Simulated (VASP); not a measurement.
# Electron bands of Ni₃Pt by spin

Ni₃Pt in the cubic space group Pm3̄m, with a = 3.597 Å. A PBEsol calculation by VASP (6 × 6 × 6 k-points). The cell of 4 atoms carries a moment of 2.34 μB. Zero is the Fermi level, the same for both spins.

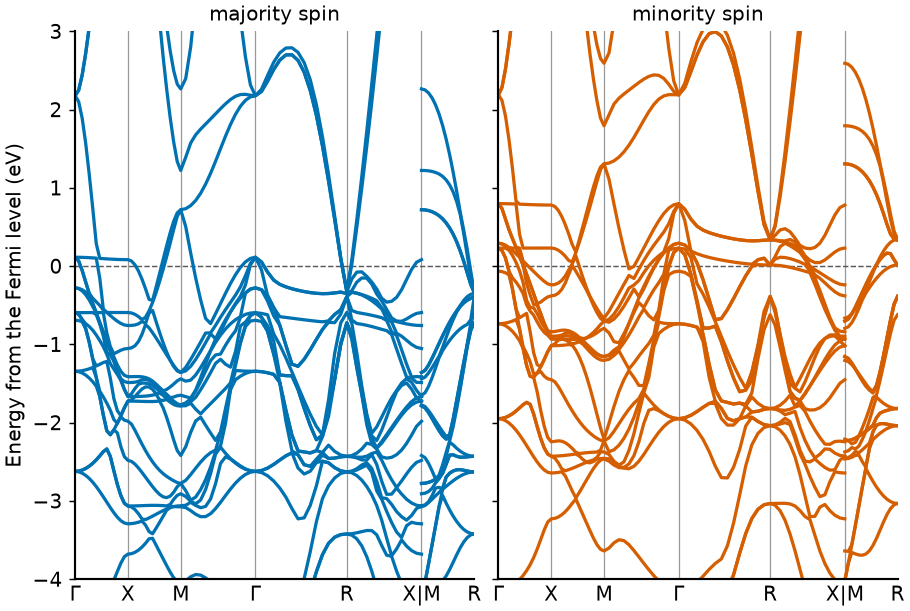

Six majority bands cross the Fermi level. Eight minority bands cross the Fermi level. The bands are those of this one magnetic state; whether another order of the moments lies lower isn't tested here. The run leaves out spin–orbit coupling, which for Pt splits and shifts bands noticeably. Whether Ni₃Pt takes this structure at room conditions isn't tested here.

Measured cost: 12 s on 8 MPI ranks of Intel Xeon 6975P-C (Granite Rapids), shared host (VASP, SCF and bands, PBEsol, spin-polarised, Ni3Pt, 4 atoms, k-mesh 6×6×6, cutoff 400 eV).
